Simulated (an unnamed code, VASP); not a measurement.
# Cross-check of RbCl between VASP and the unnamed code, part 2 of 2

Aim: how closely do two programs agree when they are given the same cell, functional and k mesh?

VASP 6.6.1 and the unnamed code.

So far. Step 4 (Side by side): Among the levels compared (up to four filled and three empty ones at each point), filled levels agree within 7 meV and empty ones within 20 meV.

### Step 5. The unnamed code: band structure, HSE06, spin-orbit coupling

Level of this step: the unnamed code beside VASP: Kohn-Sham DFT, plane waves, HSE06, spin-orbit coupling (unnamed code).

Levels along a path test the potential and the projectors away from the mesh points.

input.yaml

```yaml
crystal:
  lattice:
    - [0.0, 3.2895, 3.2895]
    - [3.2895, 0.0, 3.2895]
    - [3.2895, 3.2895, 0.0]
  atoms:
    - { symbol: Rb, position: [0.0, 0.0, 0.0] }
    - { symbol: Cl, position: [0.5, 0.5, 0.5] }
hamiltonian:
  xc: { exchange: pbe, correlation: pbe, exx: { coeff: 0.25, omega: 0.2 } }
  pseudopotentials: { kind: paw_fr }
magnetization:
  noncollinear: true
  spin_orbit: true
kpoints:
  mp_grid: { grid: [4, 4, 4] }
  band_path:
    path:
      - [0.0, 0.0, 0.0]
      - [0.5, 0.0, 0.5]
      - [0.5, 0.22222, 0.72222]
      - [0.40278, 0.34722, 0.75]
      - [0.125, 0.125, 0.25]
      - [0.27778, 0.27778, 0.27778]
      - [0.55556, 0.38889, 0.55556]
      - [0.58333, 0.25, 0.66667]
      - [0.5, 0.30556, 0.69444]
      - [0.48611, 0.48611, 0.52778]
      - [0.625, 0.25, 0.625]
      - [0.5, 0.0, 0.5]
    npoints: 1
scf:
  occupations: { method: gaussian, width: 0.03 }
  n_extra_bands: 14
output:
  forces: true
  stress: true
  eigenvalues: true
```

Command:

```sh
> dft run input.yaml --threads 4 --pin off --max-ram 9216MiB --backend cpu --events-out ev --progress --plain --runs-dir out
```

Numbers of over 12 decimals in the logs are rounded to 6 here.

Log:

```text
[...]
non-collinear run that drives no moment, with spin-orbit: no starting moment large enough to seed its density (crystal.atoms[].spin), no starting occupations that ask for one, no magnetisation constraint and no magnetic field, so the semilocal B_xc is pinned to zero
Crystal: 2 atoms, lattice volume = 71.190 Å³
[...]
k-point 0: bands = [... 12 lower, 0.0598, 0.0598, 0.0598, 0.0598, 6.3349, 6.3349, 9.4373, 9.4373, ... 10 higher]
  k-point 1: bands = [... 12 lower, -0.2009, -0.2009, -0.1262, -0.1262, 7.6198, 7.6198, 9.1635, 9.1635, ... 10 higher]
  k-point 2: bands = [... 12 lower, -0.3743, -0.3743, -0.3007, -0.3007, 9.0780, 9.0780, 9.4099, 9.4099, ... 10 higher]
  k-point 7: bands = [... 12 lower, -0.2374, -0.2374, -0.2167, -0.2167, 9.0472, 9.0472, 9.0525, 9.0525, ... 10 higher]
[key lines of the parts left out:]
Magnetization: |M| = 0.0000 μB,  M = (+0.0000, +0.0000, +0.0000) μB
Free energy (F): -4353.140956 eV
Fermi energy:    3.197403 eV
P = ⅓ Tr σ = 0.6015 GPa (6.015 kbar)
```

Wall time 73 s (4 threads of Arm Neoverse V1, shared host); peak memory 1.2 GiB.

### Step 6. VASP: band structure, HSE06, spin-orbit coupling

The same cell, functional, mesh and smearing now go to VASP, with its own data sets and cutoff.

INCAR

```
SYSTEM = RbCl
PREC = Accurate
ENCUT = 350
EDIFF = 1E-06
NELM = 100
ISMEAR = 0
SIGMA = 0.03
LREAL = .FALSE.
ALGO = Normal
LHFCALC = .TRUE.
AEXX = 0.25
GGA = PE
HFSCREEN = 0.2
LASPH = .TRUE.
LNONCOLLINEAR = .TRUE.
MAGMOM = 0 0 0 0 0 0
NBANDS = 28
GGA_COMPAT = .FALSE.
LSORBIT = .TRUE.
PRECFOCK = Fast
LORBIT = 11
LWAVE = .FALSE.
LCHARG = .FALSE.
KPAR = 4
```

POSCAR

```
RbCl
1.0
    0.0000000000      3.2895000000      3.2895000000
    3.2895000000      0.0000000000      3.2895000000
    3.2895000000      3.2895000000      0.0000000000
Rb Cl
1 1
Direct
    0.0000000000      0.0000000000      0.0000000000
    0.5000000000      0.5000000000      0.5000000000
```

KPOINTS

```
Automatic mesh
0
Gamma
4 4 4
0 0 0
```

KPOINTS_OPT

```
Line mode
10
Line-mode
Reciprocal
  0.00000000   0.00000000   0.00000000 GAMMA
  0.50000000   0.00000000   0.50000000 X

  0.50000000   0.00000000   0.50000000 X
  0.50000000   0.25000000   0.75000000 W

  0.50000000   0.25000000   0.75000000 W
  0.37500000   0.37500000   0.75000000 K

  0.37500000   0.37500000   0.75000000 K
  0.00000000   0.00000000   0.00000000 GAMMA

  0.00000000   0.00000000   0.00000000 GAMMA
  0.50000000   0.50000000   0.50000000 L

  0.50000000   0.50000000   0.50000000 L
  0.62500000   0.25000000   0.62500000 U

  0.62500000   0.25000000   0.62500000 U
  0.50000000   0.25000000   0.75000000 W

  0.50000000   0.25000000   0.75000000 W
  0.50000000   0.50000000   0.50000000 L

  0.50000000   0.50000000   0.50000000 L
  0.37500000   0.37500000   0.75000000 K

  0.62500000   0.25000000   0.62500000 U
  0.50000000   0.00000000   0.50000000 X
```

PAW data sets: Rb_sv and Cl (PBE family, release 64).

Command:

```sh
> mpirun -np 4 vasp_ncl
```

Log:

```text
[banner, memory and clock lines left out]
running    4 mpi-ranks, on    1 nodes
[...]
LDA part: xc-table for (Slater+PW92), standard interpolation
 found WAVECAR, reading the header
 POSCAR, INCAR and KPOINTS ok, starting setup
[...]
reading WAVECAR
 the WAVECAR file was read successfully
 initial charge from wavefunction
 entering main loop
       N       E                     dE             d eps       ncg     rms          rms(c)
DAV:   1    -0.778601763989E+01   -0.77860E+01   -0.45136E-01   480   0.550E+00    0.146E+00
DAV:   2    -0.778635509873E+01   -0.33746E-03   -0.22863E-02   564   0.883E-01    0.105E+00
DAV:   3    -0.778250885292E+01    0.38462E-02   -0.53420E-03   564   0.409E-01    0.667E-01
DAV:   4    -0.778203328898E+01    0.47556E-03   -0.13026E-03   556   0.206E-01    0.429E-01
[...]
DAV:  10    -0.778192010920E+01   -0.19227E-05   -0.11321E-06   416   0.864E-03    0.151E-02
DAV:  11    -0.778192123750E+01   -0.11283E-05   -0.57088E-07   388   0.636E-03    0.899E-03
DAV:  12    -0.778192184076E+01   -0.60326E-06   -0.26326E-07   340   0.426E-03
   1 F= -.77819218E+01 E0= -.77819218E+01  d E =-.158700E-11  mag=     0.0000     0.0000     0.0000
 Start KPOINTS_OPT (optional k-point list driver)
k-point batch [1-8\100]
       N       E                     dE             ncg
DAV:   1    -0.604961099243E+03   -0.15382E+04      448
DAV:   2    -0.131359529281E+04   -0.70863E+03      576
DAV:   3    -0.139451200957E+04   -0.80917E+02      652
DAV:   4    -0.139659741196E+04   -0.20854E+01      580
DAV:   5    -0.139664318945E+04   -0.45777E-01      588
DAV:   6    -0.139664415096E+04   -0.96151E-03      612
DAV:   7    -0.139664417045E+04   -0.19491E-04      588
DAV:   8    -0.139664417074E+04   -0.28754E-06      416
[...]
k-point batch [97-100\100]
       N       E                     dE             ncg
DAV:   1     0.125477801297E+04   -0.19696E+04      224
DAV:   2     0.922219061301E+03   -0.33256E+03      276
DAV:   3     0.887458216615E+03   -0.34761E+02      336
DAV:   4     0.886576608302E+03   -0.88161E+00      296
DAV:   5     0.886553536876E+03   -0.23071E-01      328
DAV:   6     0.886553007656E+03   -0.52922E-03      312
DAV:   7     0.886552998983E+03   -0.86728E-05      328
DAV:   8     0.886552998899E+03   -0.83785E-07      216
```

Hardware: 4 MPI ranks of Intel Xeon 6975P-C (Granite Rapids), shared host.

From OUTCAR (step 6):

```text
 POSITION                                       TOTAL-FORCE (eV/Angst)
 -----------------------------------------------------------------------------------
      0.00000      0.00000      0.00000         0.000000      0.000000      0.000000
      3.28950      3.28950      3.28950         0.000000      0.000000     -0.000000
 -----------------------------------------------------------------------------------
    total drift:                               -0.000000      0.000000      0.000000

  FREE ENERGIE OF THE ION-ELECTRON SYSTEM (eV)
  ---------------------------------------------------
  free  energy   TOTEN  =        -7.7819218408 eV

  energy  without entropy=       -7.7819218408  energy(sigma->0) =       -7.78192184

 magnetization (x)
# of ion       s       p       d       tot
------------------------------------------
    1       -0.000   0.000   0.000  -0.000
    2        0.000  -0.000   0.000  -0.000
--------------------------------------------------
tot          0.000  -0.000   0.000  -0.000

 magnetization (y)
# of ion       s       p       d       tot
------------------------------------------
    1       -0.000   0.000   0.000  -0.000
    2       -0.000   0.000   0.000  -0.000
--------------------------------------------------
tot         -0.000   0.000   0.000  -0.000

 magnetization (z)
# of ion       s       p       d       tot
------------------------------------------
    1       -0.000   0.000   0.000  -0.000
    2       -0.000   0.000   0.000   0.000
--------------------------------------------------
tot         -0.000   0.000   0.000  -0.000

[... 1 part as in an earlier step ...]

[... 2 further parts left out ...]
[key lines of the parts left out:]
E-fermi :  -2.6934
```

### Step 7. Side by side

What differs besides the data sets and the points named for the pairs above, as far as they apply: spin-orbit coupling enters by fully relativistic files in the unnamed code and inside the spheres in VASP. Total energies have different zeros and are not compared.

The two programs side by side:

| quantity | unnamed code | VASP | difference |
| --- | --- | --- | --- |
| gap over the path points (eV) | 6.275 | 6.272 | +0.003 |

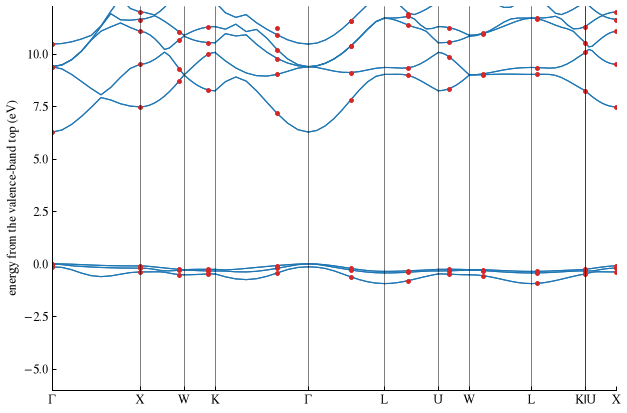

Bands from VASP (lines) and levels from the unnamed code (dots). Dots without a line are higher empty bands that the VASP plot leaves out.

Levels at points of the path, from each program's valence-band top (eV; 8 filled, then empty):

| k (reciprocal lattice) | unnamed code | VASP |
| --- | --- | --- |
| 0.000 0.000 0.000 | -8.13 -8.13 -0.14 -0.14 0.00 0.00 0.00 0.00 6.28 6.28 9.38 9.38 9.38 9.38 | -8.13 -8.13 -0.14 -0.14 0.00 0.00 0.00 0.00 6.27 6.27 9.38 9.38 9.38 9.38 |
| 0.500 0.000 0.500 | -8.25 -8.25 -0.39 -0.39 -0.21 -0.21 -0.10 -0.10 7.47 7.47 9.49 9.49 11.06 11.06 | -8.24 -8.24 -0.39 -0.39 -0.21 -0.21 -0.10 -0.10 7.47 7.47 9.50 9.50 11.06 11.06 |
| 0.500 0.222 0.722 | -8.18 -8.18 -0.51 -0.51 -0.31 -0.31 -0.26 -0.26 8.70 8.70 9.29 9.29 10.66 10.66 | -8.18 -8.18 -0.51 -0.51 -0.31 -0.31 -0.27 -0.27 8.70 8.70 9.29 9.29 10.67 10.67 |
| 0.403 0.347 0.750 | -8.20 -8.20 -0.49 -0.49 -0.34 -0.34 -0.26 -0.26 8.28 8.28 9.97 9.97 10.53 10.53 | -8.20 -8.20 -0.49 -0.49 -0.34 -0.34 -0.26 -0.26 8.28 8.28 9.97 9.97 10.53 10.53 |
| 0.125 0.125 0.250 | -8.12 -8.12 -0.43 -0.43 -0.21 -0.21 -0.08 -0.08 7.16 7.16 9.01 9.01 9.77 9.77 | -8.12 -8.12 -0.44 -0.44 -0.21 -0.21 -0.08 -0.08 7.15 7.15 9.02 9.02 9.77 9.77 |
| 0.278 0.278 0.278 | -8.12 -8.12 -0.62 -0.62 -0.29 -0.29 -0.22 -0.22 7.80 7.80 9.11 9.11 10.35 10.35 | -8.12 -8.12 -0.62 -0.62 -0.29 -0.29 -0.22 -0.22 7.79 7.79 9.11 9.11 10.36 10.36 |
| 0.556 0.389 0.556 | -8.15 -8.15 -0.80 -0.80 -0.40 -0.40 -0.33 -0.33 8.97 8.97 9.33 9.33 11.36 11.36 | -8.15 -8.15 -0.80 -0.80 -0.40 -0.40 -0.33 -0.33 8.97 8.97 9.33 9.33 11.36 11.36 |
| 0.583 0.250 0.667 | -8.19 -8.19 -0.49 -0.49 -0.33 -0.33 -0.26 -0.26 8.33 8.33 9.87 9.87 10.54 10.54 | -8.19 -8.19 -0.49 -0.49 -0.34 -0.34 -0.26 -0.26 8.33 8.33 9.87 9.87 10.55 10.55 |
| 0.500 0.306 0.694 | -8.17 -8.17 -0.56 -0.56 -0.32 -0.32 -0.28 -0.28 9.00 9.00 9.04 9.04 10.94 10.94 | -8.17 -8.17 -0.57 -0.57 -0.32 -0.32 -0.28 -0.28 9.00 9.00 9.04 9.04 10.96 10.96 |
| 0.486 0.486 0.528 | -8.12 -8.12 -0.93 -0.93 -0.43 -0.43 -0.36 -0.36 9.02 9.02 9.35 9.35 11.67 11.67 | -8.12 -8.12 -0.93 -0.93 -0.43 -0.43 -0.36 -0.36 9.02 9.02 9.34 9.34 11.67 11.67 |

Among the levels compared (up to four filled and three empty ones at each point), filled levels agree within 2 meV and empty ones within 20 meV.

### Step 8. What came out

```yaml
difference_in_gap_over_the_path_points_band_structure_pbe0: 0.0031 eV
difference_in_gap_over_the_path_points_band_structure_hse06_spin_orbit_coupling: 0.0032 eV
```

**Reading.** The difference in gap over the path points is 0.0032 eV (band structure, HSE06, spin-orbit coupling), within the 0.08 eV picked in this series as the mark of a large difference. How closely two codes agree says nothing of how well the functional describes the real material.

[Lines on the potential files, build, host, timing and source positions are cut from VASP's logs without a mark.]

[Logs are printed without paths, hosts, clocks, repeated set-up lines and the standing remarks that a program may print on its own settings, such as how far it seeks lower states.]

[Hosts, paths, dates, database ids (printed as entryN), source tags and the programs' standing remarks are cut or masked in the printed files.]
